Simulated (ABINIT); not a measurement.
**Positron calculation of LuPd (part 1 of 2)**

The run: positron calculation of LuPd (Pm-3m, 2 atoms in the cell). Method and program: Kohn-Sham DFT of a periodic cell, LDA, JTH PAW LDA v2.0, no spin polarisation (ABINIT 10.8.3).

The structure derives from an entry of the Crystallography Open Database. The geometry was changed: volume scaled by 0.92.

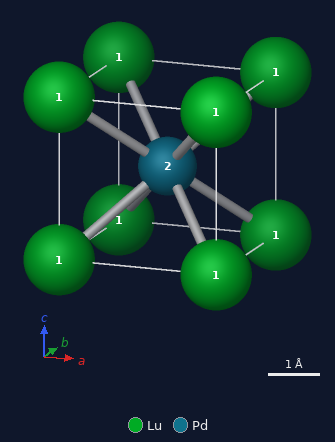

*The structure as given in the input (ball-and-stick view of the cell of the calculation, seen slightly off an axis; atoms are numbered from 1 in the order of the input). An atom can appear more than once, as a periodic image.*

Near neighbours in the periodic cell (some may lie outside the picture): Lu has 8 Pd at 2.88 Å; Pd has 8 Lu at 2.88 Å.

**Input file**
```
# Datasets
ndtset 2

# Pseudopotentials
pp_dirpath "./"
pseudos "Lu.LDA_PW-JTH.xml, Pd.LDA_PW-JTH.xml"

# Structure
acell 3*1.0 Angstrom
rprim
     3.3213908415     0.0000000000     0.0000000000
     0.0000000000     3.3213908415     0.0000000000
     0.0000000000     0.0000000000     3.3213908415
ntypat 2
znucl 71 46
natom 2
typat 1 2
chkprim 0
chksymtnons 0
tolsym 1.0e-6
xred
            0.0            0.0            0.0
            1/2            1/2            1/2

# Plane-wave basis
ecut 17.0
pawecutdg 34.0

# Exchange and correlation
ixc 7

# SCF cycle
nstep 80

# Output
iomode 3
prteig 0
prtebands 0
prtwf 0

# Dataset 1: electrons
kptopt1 1
ngkpt1 6 6 6
nshiftk1 1
shiftk1 0.0 0.0 0.0
nband1 26
occopt1 4
tsmear1 0.00499791
tolvrs1 1.0e-10
prtden1 1

# Dataset 2: positron in the electrons' density
positron2 1
ixcpositron2 3
getden2 1
kptopt2 0
nkpt2 1
kpt2 0.0 0.0 0.0
nband2 1
occopt2 2
occ2 1.0
posocc2 1.0
toldfe2 1.0e-7
nline2 10
nnsclo2 2
optforces2 0
optstress2 0
prtden2 0
```

Hardware: 1 thread of Arm Neoverse V1, 112 GiB of memory available, shared host.

Command:
```bash
abinit run.abi > log 2>&1
```

**The program's output**
```
.Version 10.8.3 of ABINIT
 DATASET    1 : space group Pm -3 m (#221); Bravais cP (primitive cubic)
================================================================================
 Values of the parameters that define the memory need for DATASET  1.
     intxc =       0    ionmov =       0      iscf =      17    lmnmax =      32
     lnmax =       8     mgfft =      24  mpssoang =       4    mqgrid =    3001
     natom =       2  nloc_mem =       2    nspden =       1   nspinor =       1
    nsppol =       1      nsym =      48    n1xccc =       1    ntypat =       2
    occopt =       4   xclevel =       1
       mpw =         844          nfft =       13824          nkpt =          20
 PAW method is used; the additional fine FFT grid is defined by:
   mgfftf=        36    nfftf =     46656
================================================================================
================================================================================

 DATASET    2 : space group Pm -3 m (#221); Bravais cP (primitive cubic)
================================================================================
 Values of the parameters that define the memory need for DATASET  2.
     intxc =       0    ionmov =       0      iscf =      17    lmnmax =      32
     lnmax =       8     mgfft =      24  mpssoang =       4    mqgrid =    3001
     natom =       2  nloc_mem =       2    nspden =       1   nspinor =       1
    nsppol =       1      nsym =      48    n1xccc =       1    ntypat =       2
    occopt =       2   xclevel =       1
       mpw =         400          nfft =       13824          nkpt =           1
 PAW method is used; the additional fine FFT grid is defined by:
   mgfftf=        36    nfftf =     46656
================================================================================
================================================================================

--------------------------------------------------------------------------------
------------- Echo of variables that govern the present computation ------------
--------------------------------------------------------------------------------
 -outvars: echo values of preprocessed input variables --------
            acell      1.8897261259E+00  1.8897261259E+00  1.8897261259E+00 Bohr
              amu      1.74967000E+02  1.06420000E+02
          chkprim           0
      chksymtnons           0
             ecut      1.70000000E+01 Hartree
           getden1          0
           getden2          1
              ixc           7
      ixcpositron1          1
      ixcpositron2          3
           jdtset        1    2
           kptopt1          1
           kptopt2          0
         kptrlatt        6    0    0      0    6    0      0    0    6
          kptrlen1     3.76591143E+01
          kptrlen2     3.00000000E+01
            natom           2
            nband1         26
            nband2          1
           ndtset           2
            ngfft          24      24      24
          ngfftdg          36      36      36
             nkpt1         20
             nkpt2          1
            nline1          4
            nline2         10
           nnsclo1          0
           nnsclo2          2
            nstep          80
             nsym          48
           ntypat           2
           occopt1          4
           occopt2          2
        optforces1          2
        optforces2          0
        optstress1          1
        optstress2          0
        pawecutdg      3.40000000E+01 Hartree
         positron1          0
         positron2          1
           prtden1          1
           prtden2          0
        prtebands           0
           prteig           0
            prtwf           0
            rprim      3.3213908415E+00  0.0000000000E+00  0.0000000000E+00
                       0.0000000000E+00  3.3213908415E+00  0.0000000000E+00
                       0.0000000000E+00  0.0000000000E+00  3.3213908415E+00
           shiftk1     0.00000000E+00  0.00000000E+00  0.00000000E+00
           shiftk2     5.00000000E-01  5.00000000E-01  5.00000000E-01
          spgroup         221
           toldfe1     0.00000000E+00 Hartree
           toldfe2     1.00000000E-07 Hartree
           tolsym      1.00000000E-06
           tolvrs1     1.00000000E-10
           tolvrs2     0.00000000E+00
           tsmear1     4.99791000E-03 Hartree
           tsmear2     1.00000000E-02 Hartree
            typat      1  2
           useylm           1
           xangst      0.0000000000E+00  0.0000000000E+00  0.0000000000E+00
                       1.6606954207E+00  1.6606954207E+00  1.6606954207E+00
            xcart      0.0000000000E+00  0.0000000000E+00  0.0000000000E+00
                       3.1382595238E+00  3.1382595238E+00  3.1382595238E+00
             xred      0.0000000000E+00  0.0000000000E+00  0.0000000000E+00
                       5.0000000000E-01  5.0000000000E-01  5.0000000000E-01
            znucl       71.00000   46.00000

================================================================================

 chkinp: Checking input parameters for consistency, jdtset=   1.

 chkinp: Checking input parameters for consistency, jdtset=   2.

================================================================================
== DATASET  1 ==================================================================

--- !DatasetInfo
iteration_state: {dtset: 1, }
dimensions: {natom: 2, nkpt: 20, mband: 26, nsppol: 1, nspinor: 1, nspden: 1, mpw: 844, }
cutoff_energies: {ecut:  17.0, pawecutdg:  34.0, }
electrons: {nelect:   4.30000000E+01, charge:   0.00000000E+00, occopt:   4.00000000E+00, tsmear:   4.99791000E-03, }
meta: {optdriver: 0, ionmov: 0, optcell: 0, iscf: 17, paral_kgb: 0, }
...

 Exchange-correlation functional for the present dataset will be:
  LDA: Perdew-Wang 92 LSD fit to Ceperley-Alder data - ixc=7
  J.P.Perdew and Y.Wang, PRB 45, 13244 (1992)

 Real(R)+Recip(G) space primitive vectors, cartesian coordinates (Bohr,Bohr^-1):
 R(1)=  6.2765190  0.0000000  0.0000000  G(1)=  0.1593240  0.0000000  0.0000000
 R(2)=  0.0000000  6.2765190  0.0000000  G(2)=  0.0000000  0.1593240  0.0000000
 R(3)=  0.0000000  0.0000000  6.2765190  G(3)=  0.0000000  0.0000000  0.1593240
 Unit cell volume ucvol=  2.4726153E+02 bohr^3
 Angles (23,13,12)=  9.00000000E+01  9.00000000E+01  9.00000000E+01 degrees

 Coarse grid specifications (used for wave-functions):

 getcut: wavevector=  0.0000  0.0000  0.0000  ngfft=  24  24  24
         ecut(hartree)=     17.000   => boxcut(ratio)=   2.06017

 Fine grid specifications (used for densities):

 getcut: wavevector=  0.0000  0.0000  0.0000  ngfft=  36  36  36
         ecut(hartree)=     34.000   => boxcut(ratio)=   2.18514

--- Pseudopotential description ------------------------------------------------
- pspini: atom type   1  psp file is ./Lu.LDA_PW-JTH.xml
 Pseudopotential format is: paw10
 basis_size (lnmax)=  8 (lmn_size= 32), orbitals=   0   0   1   1   2   2   3   3
 Spheres core radius: rc_sph= 2.50723334
 Shapefunction is SIN type: shapef(r)=[sin(pi*r/rshp)/(pi*r/rshp)]**2
 Radius for shape functions =  2.31030136
 Compensation charge density is not taken into account in XC energy/potential

- pspini: atom type   2  psp file is ./Pd.LDA_PW-JTH.xml
 Pseudopotential format is: paw10
 basis_size (lnmax)=  6 (lmn_size= 18), orbitals=   0   0   1   1   2   2
 Spheres core radius: rc_sph= 2.51164926
 Shapefunction is SIN type: shapef(r)=[sin(pi*r/rshp)/(pi*r/rshp)]**2
 Radius for shape functions =  2.51164926
 Compensation charge density is not taken into account in XC energy/potential

   5.10638381E+03                                ecore*ucvol(ha*bohr**3)
--------------------------------------------------------------------------------

================================================================================

--- !BeginCycle
iteration_state: {dtset: 1, }
solver: {iscf: 17, nstep: 80, nline: 4, wfoptalg: 10, }
tolerances: {tolvrs: 1.00E-10, }
...

     iter   Etot(hartree)      deltaE(h)  residm     nres2
 ETOT  1  -393.46666909434    -3.935E+02 1.326E+02 1.951E+02
 ETOT  2  -411.31270906001    -1.785E+01 8.367E+00 1.065E+03
 ETOT  3  -407.25049296130     4.062E+00 3.774E+01 1.273E+02
 ETOT  4  -407.20091034559     4.958E-02 1.565E+00 3.248E+01
 ETOT  5  -407.30802446073    -1.071E-01 4.729E-01 1.333E+01
 ETOT  6  -407.31663499021    -8.611E-03 3.345E-01 1.407E+01
 ETOT  7  -407.32458586595    -7.951E-03 5.507E-02 1.008E+01
 ETOT  8  -407.33345965904    -8.874E-03 7.114E-02 1.510E+01
 ETOT  9  -407.27894910439     5.451E-02 7.709E-02 4.028E+00
 ETOT 10  -407.27118629701     7.763E-03 5.892E-02 3.509E+00
[... 48 further cycles ...]
 ETOT 59  -407.27224125298    -2.990E-11 5.544E-05 1.308E-09
 ETOT 60  -407.27224125303    -5.167E-11 4.744E-05 1.569E-09
 ETOT 61  -407.27224125309    -5.627E-11 4.680E-05 1.115E-08
 ETOT 62  -407.27224125303     5.684E-11 4.134E-05 2.465E-09
 ETOT 63  -407.27224125304    -1.177E-11 3.937E-05 5.047E-09
 ETOT 64  -407.27224125305    -1.234E-11 3.570E-05 4.531E-09
 ETOT 65  -407.27224125304     1.637E-11 3.316E-05 1.876E-09
 ETOT 66  -407.27224125304     1.705E-12 3.074E-05 7.855E-10
 ETOT 67  -407.27224125303     5.514E-12 2.796E-05 2.282E-10
 ETOT 68  -407.27224125303     1.307E-12 2.634E-05 2.405E-11

 At SCF step   68       nres2   =  2.41E-11 < tolvrs=  1.00E-10 =>converged.

 Cartesian components of stress tensor (hartree/bohr^3)
  sigma(1 1)= -1.00115063E-04  sigma(3 2)=  0.00000000E+00
  sigma(2 2)= -1.00115063E-04  sigma(3 1)=  0.00000000E+00
  sigma(3 3)= -1.00115063E-04  sigma(2 1)=  0.00000000E+00

--- !ResultsGS
iteration_state: {dtset: 1, }
comment   : Summary of ground state results
lattice_vectors:
- [  6.2765190,   0.0000000,   0.0000000, ]
- [  0.0000000,   6.2765190,   0.0000000, ]
- [  0.0000000,   0.0000000,   6.2765190, ]
lattice_lengths: [   6.27652,    6.27652,    6.27652, ]
lattice_angles: [ 90.000,  90.000,  90.000, ] # degrees, (23, 13, 12)
lattice_volume:   2.4726153E+02
convergence: {deltae:  1.307E-12, res2:  2.405E-11, residm:  2.634E-05, diffor: null, }
etotal    :  -4.07272241E+02
entropy   :   0.00000000E+00
fermie    :   3.86944525E-01
cartesian_stress_tensor: # hartree/bohr^3
- [ -1.00115063E-04,   0.00000000E+00,   0.00000000E+00, ]
- [  0.00000000E+00,  -1.00115063E-04,   0.00000000E+00, ]
- [  0.00000000E+00,   0.00000000E+00,  -1.00115063E-04, ]
pressure_GPa:   2.9455E+00
xred      :
- [  0.0000E+00,   0.0000E+00,   0.0000E+00, Lu]
- [  5.0000E-01,   5.0000E-01,   5.0000E-01, Pd]
cartesian_forces: # hartree/bohr
- [ -0.00000000E+00,  -0.00000000E+00,  -0.00000000E+00, ]
- [ -0.00000000E+00,  -0.00000000E+00,  -0.00000000E+00, ]
force_length_stats: {min:   0.00000000E+00, max:   0.00000000E+00, mean:   0.00000000E+00, }
...

 Integrated electronic density in atomic spheres:
 ------------------------------------------------
 Atom  Sphere_radius  Integrated_density
    1        2.50723         22.84450227
    2        2.51165         17.03006300

================================================================================

 ----iterations are completed or convergence reached----

 Mean square residual over all n,k,spin=   50.645E-09; max=  26.336E-06
 reduced coordinates (array xred) for    2 atoms
       0.000000000000      0.000000000000      0.000000000000
       0.500000000000      0.500000000000      0.500000000000
 rms dE/dt=  0.0000E+00; max dE/dt=  0.0000E+00; dE/dt below (all hartree)
    1       0.000000000000      0.000000000000      0.000000000000
    2       0.000000000000      0.000000000000      0.000000000000

 cartesian coordinates (angstrom) at end:
    1      0.00000000000000     0.00000000000000     0.00000000000000
    2      1.66069542075000     1.66069542075000     1.66069542075000

 cartesian forces (hartree/bohr) at end:
    1     -0.00000000000000    -0.00000000000000    -0.00000000000000
    2     -0.00000000000000    -0.00000000000000    -0.00000000000000
 frms,max,avg= 0.0000000E+00 0.0000000E+00   0.000E+00  0.000E+00  0.000E+00 h/b
```

Timing: the ABINIT run behind this (2 atoms in its input) took 70 s of wall time on one thread of Arm Neoverse V1. The machine was shared with other jobs.
